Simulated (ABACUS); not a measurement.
**CoO: band-structure run (part 1 of 2)**

- system: CoO (2 atoms in the cell)
- method: Kohn-Sham DFT of a periodic cell, r2SCAN, SG15 ONCV 1.2 PBE, spin-polarised (ABACUS 3.10.1)

The structure derives from an entry of the Crystallography Open Database. It belongs to a series of runs on one base structure; here: bands on the converged density.

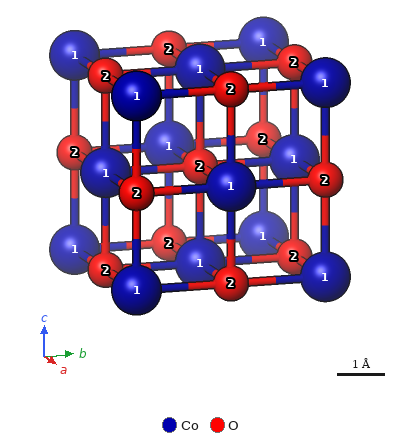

**Figure 1.** The input geometry (ball-and-stick view of the cell 4 times as large as that of the calculation, set on its symmetry axes, seen slightly off an axis; atoms are numbered from 1 in the order of the input).

## Input
```
INPUT_PARAMETERS
suffix              CoO
calculation         nscf
basis_type          lcao
pseudo_dir          ./
orbital_dir         ./
symmetry            -1
dft_functional      MGGA_X_R2SCAN+MGGA_C_R2SCAN
ecutwfc             100.0
pseudo_rcut         10
nspin               2
nbands              23
ks_solver           genelpa
smearing_method     fd
smearing_sigma      0.00367493
scf_thr             1e-07
scf_nmax            100
mixing_type         broyden
mixing_beta         0.4
mixing_tau          1
init_chg            file
out_band            1
```

## File STRU
```
ATOMIC_SPECIES
Co 58.9332 Co_ONCV_PBE-1.2.upf
O 15.9990 O_ONCV_PBE-1.2.upf

NUMERICAL_ORBITAL
Co_confined-atom_7au_3s2p2d1f.orb
O_confined-atom_6au_2s2p1d.orb

LATTICE_CONSTANT
1.8897261246

LATTICE_VECTORS
0.0000000000 2.1315000000 2.1315000000
2.1315000000 0.0000000000 2.1315000000
2.1315000000 2.1315000000 0.0000000000

ATOMIC_POSITIONS
Direct

Co
0.0
1
0.0000000000 0.0000000000 0.0000000000 1 1 1 mag 2

O
0.0
1
0.5000000000 0.5000000000 0.5000000000 1 1 1 mag 0
```

## File KPT
```
K_POINTS
12
Line
0.00000000 0.00000000 0.00000000 10 // G
0.50000000 0.00000000 0.50000000 10 // X
0.50000000 0.25000000 0.75000000 10 // W
0.37500000 0.37500000 0.75000000 10 // K
0.00000000 0.00000000 0.00000000 10 // G
0.50000000 0.50000000 0.50000000 10 // L
0.62500000 0.25000000 0.62500000 10 // U
0.50000000 0.25000000 0.75000000 10 // W
0.50000000 0.50000000 0.50000000 10 // L
0.37500000 0.37500000 0.75000000 1 // K
0.62500000 0.25000000 0.62500000 10 // U
0.50000000 0.00000000 0.50000000 1 // X
```

Machine: 4 threads of Intel Xeon (Granite Rapids), 16 GiB of memory available, shared host.

Launched with:
```bash
OMP_NUM_THREADS=1 mpirun -np 4 abacus > log
```

## Log
```
ABACUS v3.10.1

               Atomic-orbital Based Ab-initio Computation at UStc

 ------------------------------------------------------------------------------------

 READING GENERAL INFORMATION
                           global_out_dir = OUT.CoO/
                           global_in_card = INPUT
                               pseudo_dir = ./
                              orbital_dir = ./
                                    DSIZE = 4
                                    GSIZE = 1

 READING UNITCELL INFORMATION
                                    ntype = 2
                  lattice constant (Bohr) = 1.88973
              lattice constant (Angstrom) = 1

 READING ATOM TYPE 1
                               atom label = Co
                      L=0, number of zeta = 3
                      L=1, number of zeta = 2
                      L=2, number of zeta = 2
                      L=3, number of zeta = 1
             number of atom for this type = 1
               magnetization of element 1 = 2

 READING ATOM TYPE 2
                               atom label = O
                      L=0, number of zeta = 2
                      L=1, number of zeta = 2
                      L=2, number of zeta = 1
             number of atom for this type = 1
               magnetization of element 2 = 0

                        TOTAL ATOM NUMBER = 2
DIRECT COORDINATES
    atom                   x                   y                   z     mag                  vx                  vy                  vz
taud_Co1            0.0000000000        0.0000000000        0.0000000000  2.0000        0.0000000000        0.0000000000        0.0000000000
taud_O1            0.5000000000        0.5000000000        0.5000000000  0.0000        0.0000000000        0.0000000000        0.0000000000

                          Volume (Bohr^3) = 130.702
                             Volume (A^3) = 19.368

 Lattice vectors: (Cartesian coordinate: in unit of a_0)
                   +0             +2.1315             +2.1315
              +2.1315                  +0             +2.1315
              +2.1315             +2.1315                  +0
 Reciprocal vectors: (Cartesian coordinate: in unit of 2 pi/a_0)
            -0.234577           +0.234577           +0.234577
            +0.234577           -0.234577           +0.234577
            +0.234577           +0.234577           -0.234577
 The esolver type has been set to : ksdft_lcao

                PAO radial cut off (Bohr) = 10

 Read in pseudopotential file is Co_ONCV_PBE-1.2.upf
                     pseudopotential type = NC
          exchange-correlation functional = PBE
                 nonlocal core correction = 0
                        valence electrons = 17
                                     lmax = 2
                           number of zeta = 0
                     number of projectors = 6
                           L of projector = 0
                           L of projector = 0
                           L of projector = 1
                           L of projector = 1
                           L of projector = 2
                           L of projector = 2
 XC functional updated to : MGGA_X_R2SCAN+MGGA_C_R2SCAN
          exchange-correlation functional = MGGA_X_R2SCAN+MGGA_C_R2SCAN
                PAO radial cut off (Bohr) = 10

 Read in pseudopotential file is O_ONCV_PBE-1.2.upf
                     pseudopotential type = NC
          exchange-correlation functional = PBE
                 nonlocal core correction = 0
                        valence electrons = 6
                                     lmax = 1
                           number of zeta = 0
                     number of projectors = 4
                           L of projector = 0
                           L of projector = 0
                           L of projector = 1
                           L of projector = 1
 XC functional updated to : MGGA_X_R2SCAN+MGGA_C_R2SCAN
          exchange-correlation functional = MGGA_X_R2SCAN+MGGA_C_R2SCAN
     initial pseudo atomic orbital number = 0
 The readin total magnetization is 2

 SETUP THE ELECTRONS NUMBER
            electron number of element Co = 17
      total electron number of element Co = 17
             electron number of element O = 6
       total electron number of element O = 6
            AUTOSET number of electrons:  = 23
                           occupied bands = 12
                                   NLOCAL = 39
                                   NBANDS = 23
                                   NBANDS = 23
                                   NLOCAL = 39

%%%%%%%%%%%%%%%%%%%%%%%%%%%%%%%%%%%%%%%%%%%%%%%%%%%%%%%%%%%%%%%%%%%%%%%%%%%%%%%%%%%%%%%%%%%%%%%%%%%%%%%%%%
 Warning: the number of valence electrons in pseudopotential > 9 for Co: [Ar] 3d7 4s2
 Pseudopotentials with additional electrons can yield (more) accurate outcomes, but may be less efficient.
 If you're confident that your chosen pseudopotential is appropriate, you can safely ignore this warning.
%%%%%%%%%%%%%%%%%%%%%%%%%%%%%%%%%%%%%%%%%%%%%%%%%%%%%%%%%%%%%%%%%%%%%%%%%%%%%%%%%%%%%%%%%%%%%%%%%%%%%%%%%%

 SETUP THE PLANE WAVE BASIS
 energy cutoff for charge/potential (unit:Ry) = 400
            fft grid for charge/potential = [ 40, 40, 40 ]
                        fft grid division = [ 5, 5, 5 ]
        big fft grid for charge/potential = [ 8, 8, 8 ]
                                     nbxx = 128
                                     nrxx = 16000

 SETUP PLANE WAVES FOR CHARGE/POTENTIAL
                    number of plane waves = 17573
                         number of sticks = 889

 PARALLEL PW FOR CHARGE/POTENTIAL
     PROC   COLUMNS(POT)             PW
        1            222           4393
        2            222           4393
        3            223           4394
        4            222           4393
 --------------- sum -------------------
        4            889          17573
                            number of |g| = 217
                                  max |g| = 36.0972
                                  min |g| = 0.165079

----------- Double Check Mixing Parameters Begin ------------
mixing_type: broyden
mixing_beta: 0.4
mixing_gg0: 1
mixing_gg0_min: 0.1
mixing_beta_mag: 1.6
mixing_gg0_mag: 0
mixing_ndim: 8
----------- Double Check Mixing Parameters End ------------

 SETUP K-POINTS
                                    nspin = 2
                                   nkstot = 102
K-POINTS DIRECT COORDINATES
 KPOINTS    DIRECT_X    DIRECT_Y    DIRECT_Z  WEIGHT
       1  0.00000000  0.00000000  0.00000000  1.0000
       2  0.05000000  0.00000000  0.05000000  1.0000
       3  0.10000000  0.00000000  0.10000000  1.0000
       4  0.15000000  0.00000000  0.15000000  1.0000
       5  0.20000000  0.00000000  0.20000000  1.0000
       6  0.25000000  0.00000000  0.25000000  1.0000
       7  0.30000000  0.00000000  0.30000000  1.0000
       8  0.35000000  0.00000000  0.35000000  1.0000
       9  0.40000000  0.00000000  0.40000000  1.0000
      10  0.45000000  0.00000000  0.45000000  1.0000
      11  0.50000000  0.00000000  0.50000000  1.0000
      12  0.50000000  0.02500000  0.52500000  1.0000
      13  0.50000000  0.05000000  0.55000000  1.0000
      14  0.50000000  0.07500000  0.57500000  1.0000
      15  0.50000000  0.10000000  0.60000000  1.0000
      16  0.50000000  0.12500000  0.62500000  1.0000
      17  0.50000000  0.15000000  0.65000000  1.0000
      18  0.50000000  0.17500000  0.67500000  1.0000
      19  0.50000000  0.20000000  0.70000000  1.0000
      20  0.50000000  0.22500000  0.72500000  1.0000
      21  0.50000000  0.25000000  0.75000000  1.0000
      22  0.48750000  0.26250000  0.75000000  1.0000
      23  0.47500000  0.27500000  0.75000000  1.0000
      24  0.46250000  0.28750000  0.75000000  1.0000
      25  0.45000000  0.30000000  0.75000000  1.0000
      26  0.43750000  0.31250000  0.75000000  1.0000
      27  0.42500000  0.32500000  0.75000000  1.0000
      28  0.41250000  0.33750000  0.75000000  1.0000
      29  0.40000000  0.35000000  0.75000000  1.0000
      30  0.38750000  0.36250000  0.75000000  1.0000
[... 72 further k points ...]

           k-point number in this process = 102
       minimum distributed K point number = 102
                             nks(nspin=2) = 204
                          nkstot(nspin=2) = 204

[... K-POINTS CARTESIAN COORDINATES: 204 rows ...]

[... K-POINTS DIRECT COORDINATES: 204 rows ...]

 SETUP PLANE WAVES FOR WAVE FUNCTIONS
     energy cutoff for wavefunc (unit:Ry) = 100
              fft grid for wave functions = [ 40, 40, 40 ]
                    number of plane waves = 2741
                         number of sticks = 253

 PARALLEL PW FOR WAVE FUNCTIONS
     PROC   COLUMNS(POT)             PW
        1             64            688
        2             63            684
        3             63            685
        4             63            684
 --------------- sum -------------------
        4            253           2741

 SET NONLOCAL PSEUDOPOTENTIAL PROJECTORS
 SET NONLOCAL PSEUDOPOTENTIAL PROJECTORS
 max number of nonlocal projetors among all species is 6

 -------------------------------------------
 NONSELF-CONSISTENT
 -------------------------------------------

 SETUP SEARCHING RADIUS FOR PROGRAM TO SEARCH ADJACENT ATOMS
                  longest orb rcut (Bohr) = 7
   longest nonlocal projector rcut (Bohr) = 2.22
                     search radius (Bohr) = 18.4
              searching radius is (Bohr)) = 18.4
         searching radius unit is (Bohr)) = 1.89
                         PeriodicBoundary = 1
                        Radius(unit:lat0) = 9.76
                                   glayer = [ 5, 5, 5 ]
                             glayer_minus = [ 4, 4, 4 ]

Find the coordinate range of the input atom(unit:lat0).
                                  min_tau = [ -17.1, -17.1, -17.1 ]
                                  max_tau = [ 19.2, 19.2, 19.2 ]
                                BoxNumber = [ 9, 9, 9 ]
```
